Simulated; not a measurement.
# A test for a periodic distortion in a T-TiTe2 monolayer in a cell of 3 units, part 2 of 4

Aim: test whether a periodic distortion survives relaxation in a T-TiTe2 monolayer in a cell of 3 units, and see what it does to the bands. Spin–orbit coupling is left out of the bands unless a step names it.

DFT, PBE, plane-wave PAW, default files, scalar-relativistic (the session's first sound run).

So far, work function, upper face (eV): step 2 (the plain sheet) 4.85.

## Step 3: Relaxation

System of this step: TiTe2. The cell holds 9 atoms: 6 Te and 3 Ti. Cell: a = 6.542 Å, b = 6.542 Å, c = 18.415 Å, α = 90.0°, β = 90.0°, γ = 120.0°. It derives from TiTe2. How the cell was made: rattled sheet; phase: T; cells: 3; start displacement (Å): 0.12. Regions: L1, 3 atoms (3 Te); L2, 3 atoms (3 Ti); L3, 3 atoms (3 Te). Vacuum lies along c.

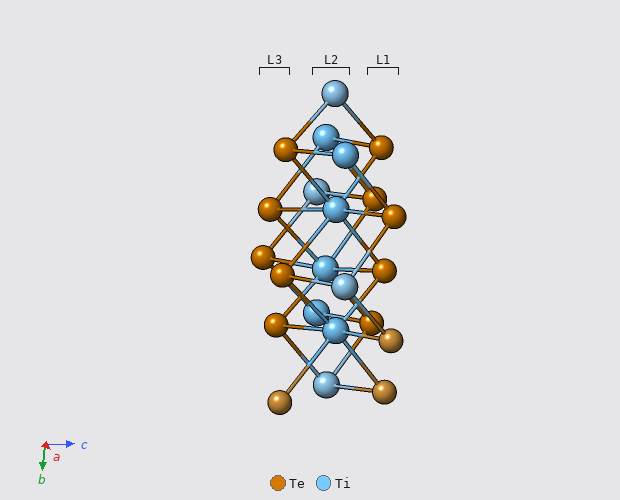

The cell of this step (tellurium orange, titanium blue). Some periodic images of atoms are drawn too.

Random displacements break the small cell's symmetry, so a distortion can grow if it lowers the energy.

input.yaml reads:

```yaml
crystal:
  lattice:
    - [5.6655, 3.27097795, 0.0]
    - [-5.6655, 3.27097795, 0.0]
    - [0.0, 0.0, 18.4153488]
  atoms:
    - { symbol: Te, position: [0.00534445, 0.33335892, 0.59123204] }
    - { symbol: Te, position: [0.68295505, 0.67484855, 0.59101058] }
    - { symbol: Te, position: [0.33097215, 1.00755825, 0.58643497] }
    - { symbol: Ti, position: [-0.02707636, -0.01642093, 0.50536127] }
    - { symbol: Ti, position: [0.6613481, 0.32458266, 0.50529302] }
    - { symbol: Ti, position: [0.36002839, 0.69395024, 0.5031406] }
    - { symbol: Te, position: [0.65152262, -0.0174416, 0.416176] }
    - { symbol: Te, position: [-0.00470165, 0.66312676, 0.41035114] }
    - { symbol: Te, position: [0.34700432, 0.35325977, 0.40575472] }
kpoints:
  mp_grid: { grid: [6, 6, 1] }
scf:
  occupations: { method: fermi_dirac, width: 0.02 }
  n_extra_bands: 9
hamiltonian:
  xc: pbe
  pseudopotentials: { kind: paw }
output:
  forces: true
  write_potential: true
  volumetric_format: []
relax:
  f_tol: 0.015
  max_steps: 90
```

Launch:

```console
dft run input.yaml --threads 8 --pin off --max-ram 14336MiB --backend cpu --events-out ev --progress --plain --runs-dir out
```

Numbers of over 12 decimals in the logs are rounded to 6 here.

Log:

```text
[...]
Crystal: 9 atoms, lattice volume = 682.536 Å³
Basis set: ecut = 420 eV, 13225 PW (Γ), exchange–correlation on 90×90×250 points (8 copies of the dense FFT grid, shifted against one another)
Bands: 75, of which v1, the nominal top of the filled ones, is band 66 counted from 1 (65 counted from 0)
Symmetry: 1 space group operations
[...]
k-points: 20 of 36 (time reversal used)
[...]
SCF iter   1: F=—  HF=-49384.036000 eV  |F-HF|=—  |Δ(HF+E_count)|=         —  Δρ=3.14e-3  dr2=2.04e-1  ethr=1.77e-3  ⟨swp⟩=8.0  Hψ=5994  notcnv=0
[...]
SCF iter   6: F=-49384.019423 eV  HF=-49384.019421 eV  |F-HF|=2.13e-6  |Δ(HF+E_count)|=   8.35e-7  Δρ=1.48e-5  dr2=1.13e-6  ethr=4.26e-9  ⟨swp⟩=12.8  Hψ=13820  notcnv=0
SCF 1 converged in 6 iterations: F = -49384.019423 eV  dr2 = 1.13e-6
[...]
relax step   1: F+E_penalty+E_count = -49384.01942321 eV  Δ(F+E_penalty+E_count) = +0.000e0 eV  max|allowed force component| = 2.485e0 eV/Å  Δτ_max = 0.0000 Å  (6 SCF iters, dr2 threshold 5.63e-6 eV, accepted)
[...]
iter 1 solved again at ethr=6.28e-4 eV; its pass at ethr=3.10e-3 eV (dr2=8.28e-1 eV) is discarded
[...]
SCF iter   6: F=-49384.916582 eV  HF=-49384.916598 eV  |F-HF|=1.65e-5  |Δ(HF+E_count)|=   2.34e-5  Δρ=5.20e-5  dr2=3.11e-5  ethr=7.58e-8  ⟨swp⟩=11.2  Hψ=12771  notcnv=0
SCF 2 converged in 6 iterations: F = -49384.916582 eV  dr2 = 3.11e-5
relax step   2: F+E_penalty+E_count = -49384.91658194 eV  Δ(F+E_penalty+E_count) = -8.972e-1 eV  max|allowed force component| = 2.842e-1 eV/Å  Δτ_max = 0.1952 Å  (6 SCF iters, dr2 threshold 1.00e-4 eV, accepted)
SCF iter   1: F=—  HF=-49384.953429 eV  |F-HF|=—  |Δ(HF+E_count)|=         —  Δρ=1.83e-3  dr2=1.58e-2  ethr=5.98e-4  ⟨swp⟩=4.1  Hψ=2846  notcnv=0  defer=30
[...]
SCF iter   6: F=-49384.951837 eV  HF=-49384.951838 eV  |F-HF|=1.01e-6  |Δ(HF+E_count)|=   1.83e-6  Δρ=1.33e-5  dr2=2.24e-6  ethr=3.82e-9  ⟨swp⟩=11.7  Hψ=13333  notcnv=0
SCF 3 converged in 6 iterations: F = -49384.951837 eV  dr2 = 2.24e-6
[...]
relax step   3: F+E_penalty+E_count = -49384.95183731 eV  Δ(F+E_penalty+E_count) = -3.526e-2 eV  max|allowed force component| = 1.644e-2 eV/Å  Δτ_max = 0.0537 Å  (6 SCF iters, dr2 threshold 5.05e-6 eV, accepted)
SCF iter   1: F=—  HF=-49384.952160 eV  |F-HF|=—  |Δ(HF+E_count)|=         —  Δρ=1.21e-4  dr2=1.23e-4  ethr=3.66e-7  ⟨swp⟩=2.4  Hψ=2557  notcnv=0  defer=30
[...]
SCF iter   6: F=-49384.951964 eV  HF=-49384.951964 eV  |F-HF|=1.38e-8  |Δ(HF+E_count)|=   7.27e-8  Δρ=1.15e-6  dr2=1.48e-8  ethr=7.58e-11  ⟨swp⟩=9.8  Hψ=9205  notcnv=0
SCF 4 converged in 6 iterations: F = -49384.951964 eV  dr2 = 1.48e-8
[...]
relax step   4: F+E_penalty+E_count = -49384.95196380 eV  Δ(F+E_penalty+E_count) = -1.265e-4 eV  max|allowed force component| = 7.434e-4 eV/Å  Δτ_max = 0.0027 Å  (6 SCF iters, accepted)
NSCF: frozen V_eff on 20 k-points
the band table was solved once a step of the walk had ended and its energy, with any forces and stress, was formed, with the checks that follow a solve (6526 applications of the Hamiltonian). They found nothing against the state; the energy, forces and stress were not computed again (output.eigenvalues in the input reference)
WARN: The input density's exchange-correlation potential varies sharply where the density is thin. Do not read a vacuum level from v_tot or v_xc, or from such a field of the output density. On a cell that repeats whose density bears no net charge and no dipole along the vacuum's axis use v_es (v_loc + v_h of the components); under efield.dipole_correction with no amplitude use v_es + v_field, which holds any external [...]
SCF converged after 6 iterations
Free energy (F): -49384.951964 eV
[...]
Internal energy: -49384.943427 eV  (E = F + TS)
E sigma→0 (E₀):  -49384.947696 eV
Entropy (-TS):   -0.008536 eV (-0.948 meV/atom)
Fermi energy:    0.477893 eV
[...]
--- Forces (eV/Å), atoms counted from 1 ---
  atom   1  Te    -0.00010442    -0.00006084     0.00074424
  atom   2  Te    -0.00019442    -0.00028137     0.00045087
  atom   3  Te     0.00023313    -0.00019353     0.00063922
  atom   4  Ti    -0.00004826     0.00017350    -0.00005338
  atom   5  Ti     0.00009903     0.00027408     0.00013724
  atom   6  Ti     0.00006049     0.00043979    -0.00018883
  atom   7  Te    -0.00014765    -0.00009426    -0.00064860
  atom   8  Te     0.00011781    -0.00013298    -0.00034721
  atom   9  Te    -0.00001324    -0.00010825    -0.00072624
  max |Σ_I F_I| component: 1.61e-5 eV/Å
--- Band table (eV; the first three rows and the last of 20) ---
  k-point 0: bands = [... 62 lower, -1.0535, -0.9093, 0.8590, 0.8590, 0.9767, 1.4671, 1.4672, 1.5309, ... 5 higher]
  k-point 1: bands = [... 62 lower, -1.0440, -0.5602, 0.2814, 0.5036, 0.9253, 1.2439, 1.3833, 1.5722, ... 5 higher]
  k-point 2: bands = [... 62 lower, -0.9269, -0.8286, -0.5024, -0.0557, 0.8253, 0.9223, 1.2000, 1.5375, ... 5 higher]
  k-point 19: bands = [... 62 lower, -1.0029, -0.4515, -0.4514, -0.2358, 0.3489, 0.9958, 0.9958, 1.5550, ... 5 higher]
--- Relaxed structure (4 steps of the walk, 4 accepted, 0 SCFs on fresh bases) ---
  F+E_penalty+E_count = -49384.95196380 eV   max|allowed force component| = 7.434e-4 eV/Å
  atoms:
    - { symbol: Te, position: [0.000821056, 0.335201, 0.595712] }
    - { symbol: Te, position: [0.667502, 0.668540, 0.595715] }
    - { symbol: Te, position: [0.334163, 1.001885, 0.595713] }
    - { symbol: Ti, position: [0.000814324, 0.00185834, 0.501639] }
    - { symbol: Ti, position: [0.667479, 0.335197, 0.501635] }
    - { symbol: Ti, position: [0.334139, 0.668524, 0.501644] }
    - { symbol: Te, position: [0.667490, 0.00186396, 0.407567] }
    - { symbol: Te, position: [0.000829787, 0.668543, 0.407563] }
    - { symbol: Te, position: [0.334158, 0.335211, 0.407566] }
```

Wall time 42 s (8 threads of Arm Neoverse V2, shared host); peak memory 2.4 GiB.

Relaxation path:

| step | energy less that of the first step (eV) | largest force component (eV/Å) |
| --- | --- | --- |
| 1 | 0.0000 | 2.4848 |
| 2 | -0.8972 | 0.2842 |
| 3 | -0.9324 | 0.0164 |
| 4 | -0.9325 | 0.0007 |

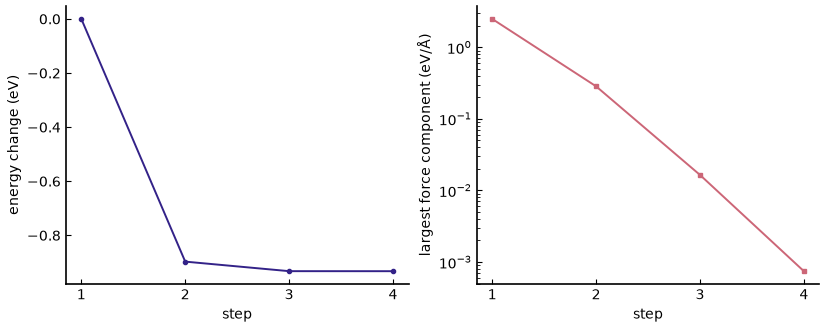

Energy and largest force along the relaxation.

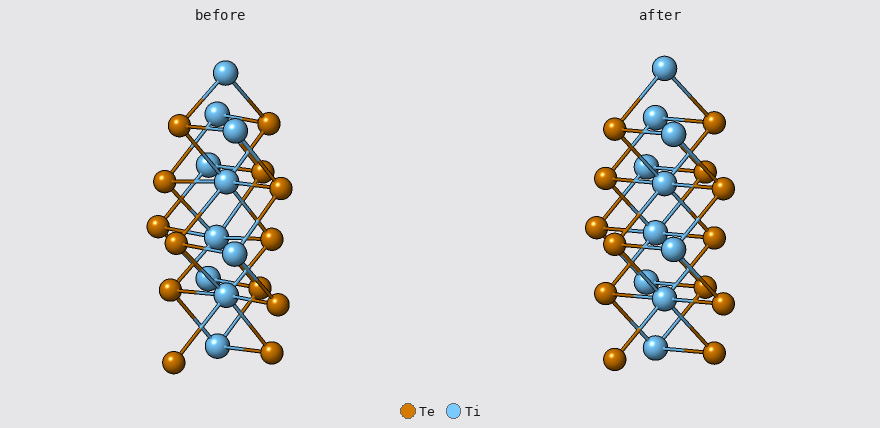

Before and after, at one scale.

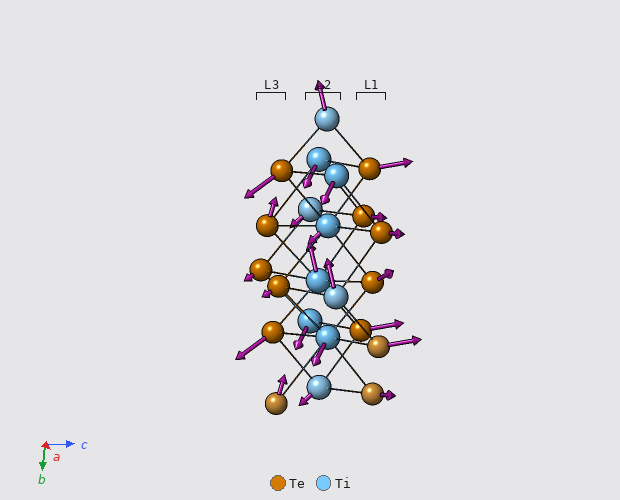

Displacements in the relaxation, exaggerated; the longest in the cell stands for 0.20 Å. Some periodic images of atoms are drawn too.

The atoms that moved most (Å):

| atom | dx | dy | dz | length |
| --- | --- | --- | --- | --- |
| Te7 | -0.019 | 0.115 | -0.159 | 0.197 |
| Te3 | 0.050 | -0.008 | 0.171 | 0.178 |
| Ti4 | 0.054 | 0.151 | -0.069 | 0.175 |
| Ti6 | -0.003 | -0.168 | -0.028 | 0.170 |
| Te2 | -0.052 | -0.071 | 0.087 | 0.124 |
| Te9 | 0.029 | -0.101 | 0.033 | 0.110 |
| Te1 | -0.036 | -0.009 | 0.083 | 0.090 |
| Ti5 | -0.025 | 0.055 | -0.067 | 0.090 |

This step gave:

| Property | Result |
| --- | --- |
| free energy | -49384.9520 eV |
| energy at zero smearing | -49384.9477 eV |
| smearing term TS | 0.008536 eV |
| Fermi energy | 0.4779 eV |
| symmetry operations | 1 |
| work function, upper face | 4.843 eV |
| work function, lower face | 4.843 eV |

The relaxation ends 104 meV an atom lower, with a largest force component of 7.4e-4 eV/Å.

(Part 2 of 4 ends here.)

[Logs are printed without paths, hosts, clocks, repeated set-up lines and the standing remarks that a program may print on its own settings, such as how far it seeks lower states.]

[Hosts, paths, dates, database ids (printed as entryN), source tags and the programs' standing remarks are cut or masked in the printed files.]

[Maps of the electrostatic potential energy from the program leave out the sawtooth potential of an applied field or a dipole correction, so their vacuum need not be flat; work functions include it.]
